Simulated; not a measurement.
# Cl2FNbS: single points with varied inputs

Aim: run Cl2FNbS under a spread of inputs, and see what each costs and gives.

The runs use an electronic-structure code, Gaussian basis; the settings change from run to run.

### 1 The molecule

The geometry comes from an earlier relaxation with PBE0-D4 in a triple-zeta def2 set; it is a stationary point. Nb takes a core potential in def2 sets; no spin-orbit term is included.

SMILES `[F][Nb](=[S])([Cl])[Cl]`, 5 atoms, charge 0, spin multiplicity 1.

Atoms are counted from 1 here; the program's logs count them from 0.

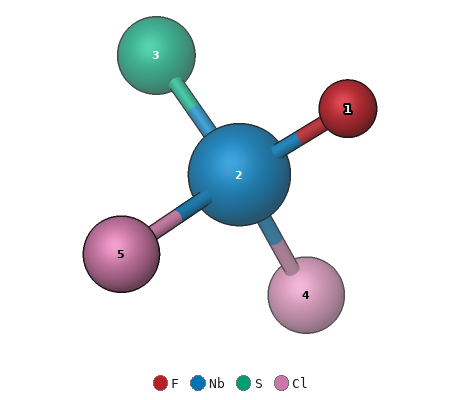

The structure; fluorine red, niobium blue, sulfur teal, chlorine pink; atoms are numbered from 1 in the order of the file.

Coordinates:

```
atom    x (Å)    y (Å)    z (Å)
  F1  -0.2650  -0.2821   1.8838
 Nb2  -0.0033  -0.0259   0.0764
  S3   1.6381  -1.2233  -0.5264
 Cl4  -1.8216  -0.6785  -1.1053
 Cl5   0.5018   2.1361  -0.3699
```

### 2 PBE/ANO-RCC-VTZP

This run has atoms shaken by 0.03 Å, a grid of angular degree 11, the search for lower states set to light.

Contents of in.yaml:

```yaml
crystal:
  periodic: [false, false, false]
  atoms:
    - {symbol: F, position_ang: [-0.227685, -0.289627, 1.945546]}
    - {symbol: Nb, position_ang: [0.038732, -0.005279, 0.123174]}
    - {symbol: S, position_ang: [1.692815, -1.291072, -0.522830]}
    - {symbol: Cl, position_ang: [-1.874278, -0.691540, -1.049057]}
    - {symbol: Cl, position_ang: [0.532963, 2.154334, -0.374614]}
basis:
  gaussian: {orbitals: ANO-RCC-VTZP, final_grid: {core_spheres: 5, valence_spheres: 4, degree: 11}}
hamiltonian: {xc: {name: PBE}}
scf: {lower_state_search: light}
output: {forces: true}
```

Run with:

```console
$ dft run in.yaml --threads 4 --pin off --events-out ev --progress --plain --max-ram 10444MiB
```

The log of the run:

```text
Functional definition: PBE
  name "PBE"
  cite "Perdew, Burke & Ernzerhof, Phys. Rev. Lett. 77, 3865 (1996) doi:10.1103/PhysRevLett.77.3865"
  parent pbe
  parameter kappa = 0.804
  parameter beta = 0.06672455060314922
  exchange = pbe_x(kappa = kappa, mu = beta*pi^2/3)
  correlation = pbe_c(beta = beta)
1785 factors; their error is unknown
mean field evaluation 1: about -142619.6806 eV, gradient 4.2e1 eV
mean field evaluation 2: about -142589.4798 eV, gradient 1.4e2 eV
mean field evaluation 4: about -142618.4323 eV, gradient 4.5e1 eV
mean field evaluation 8: about -142622.9247 eV, gradient 1.1e-3 eV
mean field -142622.92464636 eV, -5241.2958074634 hartree, gradient 6.2e-5 eV, S^2 0.000000; 0 other end points of the search recorded, 0 dependent functions left out
the calculation of the forces begins
reference -142622.92472312 eV, -5241.2958102841 hartree; 50, 50 occupied and 150, 150 virtual orbitals, 1785 factors
Total energy: -142622.92472312 eV, -5241.2958102841 hartree
Relativity: scalar
Atom 0 at    -0.227685    -0.289627     1.945546 Å, force     0.141520    -0.018887    -0.160908 eV/Å
Atom 1 at     0.038732    -0.005279     0.123174 Å, force    -0.072975    -1.139772    -0.495202 eV/Å
Atom 2 at     1.692815    -1.291072    -0.522830 Å, force    -1.033583     0.848641     0.370513 eV/Å
Atom 3 at    -1.874278    -0.691540    -1.049057 Å, force     0.861389     0.266089     0.387423 eV/Å
Atom 4 at     0.532963     2.154334    -0.374614 Å, force     0.103648     0.043928    -0.101827 eV/Å
Dipole moment:    -0.070227     0.179020     0.019391 e Å
```

It took 6 s on 4 threads of Arm Neoverse V1, shared host; peak memory 0.5 GiB.

Largest force 1.388 eV/Å, dipole 0.93 D.

### 3 BHLYP/ANO-RCC-VTZP

Set apart from the defaults: atoms shaken by 0.03 Å, D4 dispersion.

Contents of in.yaml:

```yaml
crystal:
  periodic: [false, false, false]
  atoms:
    - {symbol: F, position_ang: [-0.266944, -0.297816, 1.853034]}
    - {symbol: Nb, position_ang: [0.007163, 0.002019, 0.066162]}
    - {symbol: S, position_ang: [1.618552, -1.199538, -0.599951]}
    - {symbol: Cl, position_ang: [-1.816539, -0.686367, -1.140296]}
    - {symbol: Cl, position_ang: [0.528602, 2.106862, -0.398498]}
basis:
  gaussian: {orbitals: ANO-RCC-VTZP}
hamiltonian: {xc: {name: BHLYP}, dispersion: d4}
output: {forces: true}
```

Same command.

The log of the run:

```text
Functional definition: BHLYP
  name "BHLYP"
  cite "Becke, J. Chem. Phys. 98, 1372 (1993) doi:10.1063/1.464304"
  cite "Becke, Phys. Rev. A 38, 3098 (1988) doi:10.1103/PhysRevA.38.3098"
  cite "Lee, Yang & Parr, Phys. Rev. B 37, 785 (1988) doi:10.1103/PhysRevB.37.785"
  parameter a = 0.5
  exchange = (1 - a)*b88_x + a*exact_x
  correlation = lyp_c
1355 factors; integrals over basis functions are off by at most 7.8e-4 eV
mean field evaluation 1: about -142642.7684 eV, gradient 4.8e1 eV
mean field evaluation 2: about -142614.9396 eV, gradient 1.4e2 eV
mean field evaluation 4: about -142646.9301 eV, gradient 8.3e0 eV
mean field evaluation 8: about -142647.2391 eV, gradient 3.6e-1 eV
mean field evaluation 16: about -142647.2395 eV, gradient 7.4e-4 eV
mean field -142647.23945272 eV, -5242.1893601158 hartree, gradient 3.6e-5 eV, S^2 0.000000; 0 other end points of the search recorded, 0 dependent functions left out
the calculation of the forces begins
reference -142647.23965909 eV, -5242.1893676996 hartree; 50, 50 occupied and 150, 150 virtual orbitals, 1355 factors
Total energy: -142647.56838886 eV, -5242.2014482960 hartree
Relativity: scalar
Atom 0 at    -0.266944    -0.297816     1.853034 Å, force     0.000647     0.035502     0.257162 eV/Å
Atom 1 at     0.007163     0.002019     0.066162 Å, force    -0.186673    -1.439713    -0.523031 eV/Å
Atom 2 at     1.618552    -1.199538    -0.599951 Å, force    -0.161231     0.168175     0.207503 eV/Å
Atom 3 at    -1.816539    -0.686367    -1.140296 Å, force     0.173625     0.198837     0.202933 eV/Å
Atom 4 at     0.528602     2.106862    -0.398498 Å, force     0.173632     1.037198    -0.144567 eV/Å
Dipole moment:    -0.058641     0.187658     0.007596 e Å
```

Wall time 19 s (4 threads of Arm Neoverse V1, shared host); peak memory 0.73 GiB.

Largest force 1.543 eV/Å, dipole 0.95 D.

### 4 PBE-QIDH/def2-SVP

Set apart from the defaults: multiplicity 3, density fitting with def2-universal-jkfit.

Contents of in.yaml:

```yaml
crystal:
  periodic: [false, false, false]
  atoms:
    - {symbol: F, position_ang: [-0.264987, -0.282065, 1.883788]}
    - {symbol: Nb, position_ang: [-0.003271, -0.025913, 0.076417]}
    - {symbol: S, position_ang: [1.638086, -1.223346, -0.526408]}
    - {symbol: Cl, position_ang: [-1.821630, -0.678487, -1.105272]}
    - {symbol: Cl, position_ang: [0.501801, 2.136111, -0.369927]}
basis:
  gaussian: {orbitals: def2-SVP, fitting: {mean_field: def2-universal-jkfit}}
magnetization: {spin_polarized: true, initial_magnetization: 2}
hamiltonian: {xc: {name: PBE-QIDH}}
```

Launched as before.

The log of the run:

```text
Functional definition: PBE-QIDH
  name "PBE-QIDH"
  cite "Brémond, Sancho-García, Pérez-Jiménez & Adamo, J. Chem. Phys. 141, 031101 (2014) doi:10.1063/1.4890314"
  cite "Perdew, Burke & Ernzerhof, Phys. Rev. Lett. 77, 3865 (1996) doi:10.1103/PhysRevLett.77.3865"
  parameter a = 3^(-1/3)
  parameter c = 1/3
  exchange = (1 - a)*pbe_x + a*exact_x
  correlation = (1 - c)*pbe_c + c*(mp2_os + mp2_ss)
716 factors; integrals over basis functions are off by at most 8.5e-2 eV
mean field evaluation 1: about -40099.7736 eV, gradient 2.2e1 eV
mean field evaluation 2: about -40099.7738 eV, gradient 2.2e1 eV
mean field evaluation 4: about -40101.9786 eV, gradient 2.5e0 eV
mean field evaluation 8: about -40102.0698 eV, gradient 9.8e-2 eV
mean field evaluation 16: about -40102.0702 eV, gradient 1.7e-3 eV
mean field evaluation 32: about -40102.0702 eV, gradient 1.2e-5 eV
mean field evaluation 64: about -40102.2034 eV, gradient 2.5e0 eV
mean field -40102.25755559 eV, -1473.7307828816 hartree, gradient 1.5e-6 eV, S^2 2.008937; 8 other end points of the search recorded, 0 dependent functions left out
16 core orbitals not correlated: weight in the atoms' cores, before any rotation towards them, 1.000 or more for the frozen orbitals, at most 0.000 for the correlated occupied ones
reference -40102.25757734 eV, -1473.7307836808 hartree; 21, 19 occupied and 62, 64 virtual orbitals, 716 factors
second order -26.23395361 eV of doubles, -0.00000000 eV of singles
Total energy: -40111.00222855 eV, -1474.0521436852 hartree
```

Run time: 22 s. Hardware: 4 threads of Arm Neoverse V1, shared host; peak memory 0.33 GiB.

⟨S²⟩ 2.009.

### 5 CCSD(T)/STO-3G

This run has charge -1, multiplicity 2.

in.yaml, as its differences from that of step 4:

```diff
@@ -9,4 +9,6 @@
 basis:
-  gaussian: {orbitals: def2-SVP, fitting: {mean_field: def2-universal-jkfit}}
-magnetization: {spin_polarized: true, initial_magnetization: 2}
-hamiltonian: {xc: {name: PBE-QIDH}}
+  gaussian: {orbitals: STO-3G}
+total_charge: -1
+magnetization: {spin_polarized: true, initial_magnetization: 1}
+hamiltonian: {xc: {name: HF}}
+correlation: {method: ccsd_t}
```

Same command.

The log of the run:

```text
Functional definition: HF
  name "HF"
  cite "Fock, Z. Phys. 61, 126 (1930) doi:10.1007/BF01340294"
  parent pbe
  exchange = exact_x
  correlation = 0
701 factors; integrals over basis functions are off by at most 1.8e-4 eV
mean field evaluation 1: about -139225.3834 eV, gradient 2.6e1 eV
mean field evaluation 2: about -139225.4517 eV, gradient 2.6e1 eV
mean field evaluation 4: about -139230.9330 eV, gradient 1.6e0 eV
mean field evaluation 8: about -139230.9970 eV, gradient 2.6e-1 eV
mean field evaluation 16: about -139231.0141 eV, gradient 2.5e-6 eV
mean field evaluation 32: about -139228.0059 eV, gradient 2.1e0 eV
mean field evaluation 64: about -139231.0141 eV, gradient 1.1e-4 eV
mean field evaluation 96: about -139230.6760 eV, gradient 2.9e-4 eV
mean field evaluation 128: about -139229.8581 eV, gradient 5.5e0 eV
mean field evaluation 160: about -139230.5815 eV, gradient 1.1e0 eV
mean field evaluation 192: about -139230.4001 eV, gradient 2.6e0 eV
mean field evaluation 224: about -139228.1574 eV, gradient 5.8e-4 eV
mean field evaluation 256: about -139226.9407 eV, gradient 1.8e0 eV
mean field evaluation 288: about -139229.4584 eV, gradient 2.7e-1 eV
mean field evaluation 320: about -139229.1503 eV, gradient 3.9e-4 eV
mean field evaluation 352: about -139227.8662 eV, gradient 2.6e-2 eV
mean field evaluation 384: about -139228.6762 eV, gradient 1.7e-1 eV
mean field evaluation 416: about -139226.5415 eV, gradient 5.7e-1 eV
mean field evaluation 448: about -139227.0874 eV, gradient 2.0e-2 eV
mean field evaluation 480: about -139228.3110 eV, gradient 4.2e0 eV
mean field evaluation 512: about -139228.2191 eV, gradient 1.3e-1 eV
mean field evaluation 544: about -139230.7245 eV, gradient 1.4e0 eV
mean field evaluation 576: about -139227.3052 eV, gradient 5.1e-4 eV
mean field evaluation 608: about -139226.9737 eV, gradient 9.1e-2 eV
mean field evaluation 640: about -139226.7337 eV, gradient 7.7e-4 eV
mean field evaluation 672: about -139226.7361 eV, gradient 2.8e-2 eV
mean field evaluation 704: about -139227.0869 eV, gradient 1.9e0 eV
mean field evaluation 736: about -139228.7472 eV, gradient 2.8e0 eV
mean field evaluation 768: about -139226.7771 eV, gradient 1.2e-2 eV
mean field evaluation 800: about -139227.5749 eV, gradient 8.0e0 eV
mean field evaluation 832: about -139231.0140 eV, gradient 1.6e-2 eV
mean field evaluation 864: about -139228.2221 eV, gradient 6.5e-2 eV
mean field evaluation 896: about -139227.2484 eV, gradient 5.0e-1 eV
mean field evaluation 928: about -139227.6277 eV, gradient 4.6e-1 eV
mean field evaluation 960: about -139229.4673 eV, gradient 1.1e-1 eV
mean field evaluation 992: about -139229.1503 eV, gradient 9.3e-4 eV
mean field evaluation 1024: about -139226.9927 eV, gradient 1.1e-2 eV
mean field evaluation 1056: about -139228.6774 eV, gradient 2.4e-4 eV
mean field evaluation 1088: about -139223.5439 eV, gradient 1.6e1 eV
mean field evaluation 1120: about -139230.4103 eV, gradient 2.0e0 eV
mean field evaluation 1152: about -139231.0141 eV, gradient 9.1e-3 eV
mean field evaluation 1184: about -139226.4073 eV, gradient 3.9e0 eV
mean field evaluation 1216: about -139230.6744 eV, gradient 3.5e-1 eV
mean field evaluation 1248: about -139229.1503 eV, gradient 4.3e-3 eV
mean field evaluation 1280: about -139228.6034 eV, gradient 3.2e-1 eV
mean field -139231.01409228 eV, -5116.6453937205 hartree, gradient 4.4e-6 eV, S^2 0.846328; 22 other end points of the search recorded, 0 dependent functions left out
determinant -139231.01409228 eV, -5116.6453937205 hartree, with singles and doubles -139236.33847992 eV, -5116.8410613571 hartree
determinant -139230.67603086 eV, -5116.6329701922 hartree, with singles and doubles -139235.98098211 eV, -5116.8279235548 hartree
determinant -139229.46785620 eV, -5116.5885705924 hartree, with singles and doubles -139234.82274108 eV, -5116.7853589820 hartree
determinant -139229.15032805 eV, -5116.5769016481 hartree, with singles and doubles -139234.60297060 eV, -5116.7772825660 hartree
determinant -139228.67742184 eV, -5116.5595226654 hartree, with singles and doubles -139234.03330296 eV, -5116.7563476662 hartree
determinant -139228.22243560 eV, -5116.5428022298 hartree, with singles and doubles -139231.99823156 eV, -5116.6815601716 hartree
determinant -139228.15738943 eV, -5116.5404118269 hartree, with singles and doubles -139231.99323052 eV, -5116.6813763871 hartree
determinant -139227.86634639 eV, -5116.5297161926 hartree, with singles and doubles -139231.93688649 eV, -5116.6793057820 hartree
determinant -139231.01409228 eV, -5116.6453937205 hartree, with singles and doubles -139236.34397803 eV, -5116.8412634089 hartree
determinant -139230.67603086 eV, -5116.6329701922 hartree, with singles and doubles -139235.98316151 eV, -5116.8280036465 hartree
30 core orbitals not correlated: weight in the atoms' cores, before any rotation towards them, 1.000 or more for the frozen orbitals, at most 0.000 for the correlated occupied ones
reference -139231.01409228 eV, -5116.6453937205 hartree; 21, 20 occupied and 8, 9 virtual orbitals, 701 factors
second order -5.30491385 eV of doubles, -0.00000000 eV of singles
cycle   1  -5.32988787 eV  change   -2.1e-6 eV  update   3.7e-6
perturbative correction -0.54544701 eV, -0.0200448078 hartree
Total energy: -139236.88942716 eV, -5116.8613082946 hartree
```

Wall time 25 s (4 threads of Arm Neoverse V1, shared host).

⟨S²⟩ 0.846, T1 0.024.

### 6 wB97/STO-3G

in.yaml, as its differences from that of step 5:

```diff
@@ -10,5 +10,3 @@
   gaussian: {orbitals: STO-3G}
-total_charge: -1
-magnetization: {spin_polarized: true, initial_magnetization: 1}
-hamiltonian: {xc: {name: HF}}
-correlation: {method: ccsd_t}
+hamiltonian: {xc: {name: wB97}}
+output: {forces: true}
```

Launched as before.

The log of the run:

```text
Functional definition: wB97
  name "wB97"
  cite "Chai & Head-Gordon, J. Chem. Phys. 128, 084106 (2008) doi:10.1063/1.2834918"
  cite "Becke, J. Chem. Phys. 107, 8554 (1997) doi:10.1063/1.475007"
  parameter omega = 0.4/bohr
  parameter cx1 = 1.13116
  parameter cx2 = -2.74915
  parameter cx3 = 12.0900
  parameter cx4 = -5.71642
  parameter css1 = -2.55352
  parameter css2 = 11.8926
  parameter css3 = -26.9452
  parameter css4 = 17.0927
  parameter cos1 = 3.99051
  parameter cos2 = -17.0066
  parameter cos3 = 1.07292
  parameter cos4 = 8.88211
  # The coefficients of nought are those of the uniform gas.
  exchange = spin_sum(e_x_unif_sr(omega)*poly(b97_u_x, 1, cx1, cx2, cx3, cx4)) + exact_x_lr(omega)
  correlation = spin_sum(e_c_pw_same_spin*poly(b97_u_same, 1, css1, css2, css3, css4))
      + integral(e_c_pw_opposite_spin*poly(b97_u_opposite, 1, cos1, cos2, cos3, cos4))
701 factors; integrals over basis functions are off by at most 1.8e-4 eV
239 factors; integrals over basis functions are off by at most 1.2e-6 eV
mean field evaluation 1: about -139334.7893 eV, gradient 5.3e1 eV
mean field evaluation 2: about -139294.8399 eV, gradient 1.4e2 eV
mean field evaluation 4: about -139345.0939 eV, gradient 3.5e0 eV
mean field evaluation 8: about -139345.1098 eV, gradient 7.8e-2 eV
mean field evaluation 16: about -139345.1099 eV, gradient 5.4e-5 eV
mean field -139345.10991188 eV, -5120.8383377536 hartree, gradient 5.4e-5 eV, S^2 0.000000; 0 other end points of the search recorded, 0 dependent functions left out
the calculation of the forces begins
reference -139345.10990671 eV, -5120.8383375636 hartree; 50, 50 occupied and 9, 9 virtual orbitals, 701 factors
Total energy: -139345.10990671 eV, -5120.8383375636 hartree
Atom 0 at    -0.264987    -0.282065     1.883788 Å, force     0.467112     0.390817    -2.971797 eV/Å
Atom 1 at    -0.003271    -0.025913     0.076417 Å, force     1.915767    -1.954368     1.427367 eV/Å
Atom 2 at     1.638086    -1.223346    -0.526408 Å, force    -2.518410     1.796014     1.082883 eV/Å
Atom 3 at    -1.821630    -0.678487    -1.105272 Å, force     0.230351     0.080725     0.282230 eV/Å
Atom 4 at     0.501801     2.136111    -0.369927 Å, force    -0.094821    -0.313188     0.179316 eV/Å
Dipole moment:     0.118944    -0.217334     0.456042 e Å
```

Wall time 2.3 s (4 threads of Arm Neoverse V1, shared host).

Largest force 3.277 eV/Å, dipole 2.49 D.

### 7 B97M-V/STO-3G

Options: charge +1, multiplicity 2, finite nuclei, high accuracy.

in.yaml, as its differences from that of step 6:

```diff
@@ -9,4 +9,6 @@
 basis:
-  gaussian: {orbitals: STO-3G}
-hamiltonian: {xc: {name: wB97}}
-output: {forces: true}
+  gaussian: {orbitals: STO-3G, nuclear_model: gaussian}
+total_charge: 1
+magnetization: {spin_polarized: true, initial_magnetization: 1}
+hamiltonian: {xc: {name: B97M-V}}
+accuracy: high
```

Same command.

The log of the run:

```text
Functional definition: B97M-V
  name "B97M-V"
  cite "Mardirossian & Head-Gordon, J. Chem. Phys. 142, 074111 (2015) doi:10.1063/1.4907719"
  cite "Becke, J. Chem. Phys. 107, 8554 (1997) doi:10.1063/1.475007"
  cite "Vydrov & Van Voorhis, J. Chem. Phys. 133, 244103 (2010) doi:10.1063/1.3521275"
  # Of w^i u^j: cxij and so on, Table III.
  parameter cx00 = 1.000
  parameter cx01 = 1.308
  parameter cx02 = 1.901
  parameter cx10 = 0.416
  parameter cx11 = 3.070
  parameter css00 = 1.000
  parameter css02 = -1.855
  parameter css10 = -5.668
  parameter css32 = -20.497
  parameter css42 = -20.364
  parameter cos00 = 1.000
  parameter cos01 = 1.573
  parameter cos03 = -6.298
  parameter cos10 = 2.535
  parameter cos32 = -6.427
  parameter b = 6.0
  parameter c = 0.01
  gx(w, u) = cx00 + cx01*u + cx02*u^2 + (cx10 + cx11*u)*w
  gss(w, u) = css00 + css02*u^2 + css10*w + (css32*w^3 + css42*w^4)*u^2
  gos(w, u) = cos00 + cos01*u + cos03*u^3 + cos10*w + cos32*w^3*u^2
  exchange = spin_sum(e_x_unif_s*gx(b97_w, b97_u_x))
  correlation = spin_sum(e_c_pw_mod_same_spin*gss(b97_w, b97_u_same))
      + integral(e_c_pw_mod_opposite_spin*gos(b97_w_opposite, b97_u_opposite)) + vv10(b, c)
1228 factors; integrals over basis functions are off by at most 4.8e-8 eV
mean field evaluation 1: about -139316.0045 eV, gradient 2.4e1 eV
mean field evaluation 2: about -139171.8625 eV, gradient 1.6e2 eV
mean field evaluation 4: about -139319.4276 eV, gradient 2.0e1 eV
mean field evaluation 8: about -139321.4891 eV, gradient 1.3e-1 eV
mean field evaluation 16: about -139321.4684 eV, gradient 1.1e-4 eV
mean field evaluation 32: about -139317.1694 eV, gradient 1.5e1 eV
mean field evaluation 64: about -139321.0826 eV, gradient 1.8e0 eV
mean field evaluation 96: about -139320.7347 eV, gradient 3.4e0 eV
mean field -139321.46843066 eV, -5119.9695293438 hartree, gradient 2.9e-8 eV, S^2 0.756508; 9 other end points of the search recorded, 0 dependent functions left out
reference -139321.46843383 eV, -5119.9695294600 hartree; 50, 49 occupied and 9, 10 virtual orbitals, 1228 factors
Total energy: -139321.46843383 eV, -5119.9695294600 hartree
```

Run time: 2.1 min. Hardware: 4 threads of Arm Neoverse V1, shared host; peak memory 1.1 GiB.

⟨S²⟩ 0.757.

### 8 B3LYP/x2c-TZVPPall

Options: finite nuclei, D4 dispersion, high accuracy, the search for lower states set to light.

in.yaml, as its differences from that of step 7:

```diff
@@ -9,6 +9,6 @@
 basis:
-  gaussian: {orbitals: STO-3G, nuclear_model: gaussian}
-total_charge: 1
-magnetization: {spin_polarized: true, initial_magnetization: 1}
-hamiltonian: {xc: {name: B97M-V}}
+  gaussian: {orbitals: x2c-TZVPPall, nuclear_model: gaussian}
+hamiltonian: {xc: {name: B3LYP}, dispersion: d4}
 accuracy: high
+scf: {lower_state_search: light}
+output: {forces: true}
```

The command is unchanged.

The log of the run:

```text
Functional definition: B3LYP
  name "B3LYP"
  cite "Stephens, Devlin, Chabalowski & Frisch, J. Phys. Chem. 98, 11623 (1994) doi:10.1021/j100096a001"
  cite "Becke, Phys. Rev. A 38, 3098 (1988) doi:10.1103/PhysRevA.38.3098"
  cite "Lee, Yang & Parr, Phys. Rev. B 37, 785 (1988) doi:10.1103/PhysRevB.37.785"
  cite "Vosko, Wilk & Nusair, Can. J. Phys. 58, 1200 (1980) doi:10.1139/p80-159"
  parameter a0 = 0.2
  parameter ax = 0.72
  parameter ac = 0.81
  exchange = (1 - a0 - ax)*slater_x + ax*b88_x + a0*exact_x
  correlation = (1 - ac)*vwn_rpa_c + ac*lyp_c
3665 factors; integrals over basis functions are off by at most 1.7e-8 eV
mean field evaluation 1: about -142649.2203 eV, gradient 4.6e1 eV
mean field evaluation 2: about -142618.2674 eV, gradient 1.5e2 eV
mean field evaluation 4: about -142651.9323 eV, gradient 1.9e1 eV
mean field evaluation 8: about -142652.8505 eV, gradient 1.3e0 eV
mean field evaluation 16: about -142652.8547 eV, gradient 2.6e-4 eV
mean field -142652.85471373 eV, -5242.3957171519 hartree, gradient 4.9e-8 eV, S^2 0.000000; 0 other end points of the search recorded, 0 dependent functions left out
the calculation of the forces begins
reference -142652.85475703 eV, -5242.3957187432 hartree; 50, 50 occupied and 186, 186 virtual orbitals, 3665 factors
Total energy: -142653.19846638 eV, -5242.4083498286 hartree
Relativity: scalar
Atom 0 at    -0.264987    -0.282065     1.883788 Å, force    -0.068030    -0.054262     0.422643 eV/Å
Atom 1 at    -0.003271    -0.025913     0.076417 Å, force    -0.053004     0.054727    -0.041999 eV/Å
Atom 2 at     1.638086    -1.223346    -0.526408 Å, force     0.352522    -0.258448    -0.124614 eV/Å
Atom 3 at    -1.821630    -0.678487    -1.105272 Å, force    -0.306592    -0.102200    -0.188416 eV/Å
Atom 4 at     0.501801     2.136111    -0.369927 Å, force     0.075103     0.360183    -0.067614 eV/Å
Dipole moment:    -0.107334     0.095506    -0.026420 e Å
```

Wall time 25 s (4 threads of Arm Neoverse V1, shared host); peak memory 1.6 GiB.

Largest force 0.455 eV/Å, dipole 0.70 D.

(Part 1 of 2 ends here.)
